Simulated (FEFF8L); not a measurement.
# Fine structure above the Al K edge of GdAl₈Fe₄ at several temperatures

GdAl₈Fe₄ (space group I4/mmm, No. 139), a = 8.885 Å and c = 5.104 Å. The EXAFS of one Al site was computed with FEFF from the structure: scattering paths within 5.3 Å, amplitude factor 1. Left: the oscillations, weighted by k². Right: the size of their Fourier transform over k from 3 to 11.5 1/Å. The nearest neighbours are four Fe at 2.58 Å, four Al at 2.76 Å, two Al at 2.86 Å and two Gd at 3.22 Å.

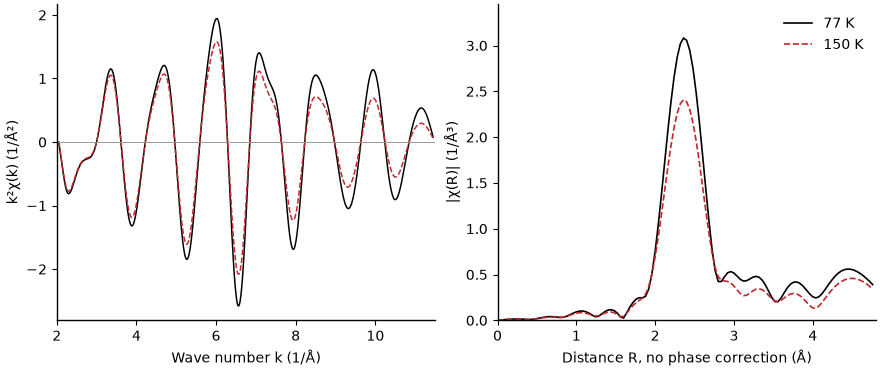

From 77 to 150 K the oscillations between 8 and 12 1/Å shrink to 65 % of their size, and the transform's peak at 2.37 Å, the highest at 77 K, to 78 %. The thermal motion of the atoms smears the distances, which damps the signal more the larger k is. Its size comes from a correlated Debye model with an assumed Debye temperature of 330 K, not from measured or computed vibrations. As all pairs share one Debye temperature, stiff bonds come out too soft and soft ones too stiff. The atoms keep the same mean places at all temperatures: expansion and changes of structure are left out. The cell is a computed one, so distances may differ a little from measured ones.

What the underlying runs cost (FEFF8L, GdAl8Fe4, core hole full), all on 1 thread of Arm Neoverse N1, shared host:

| run | wall time |
| --- | --- |
| EXAFS paths | 26 s |
| EXAFS from stored paths | 0.12 s |

Each time is that of one step. Some steps read the files of earlier runs, which need not all be listed here.
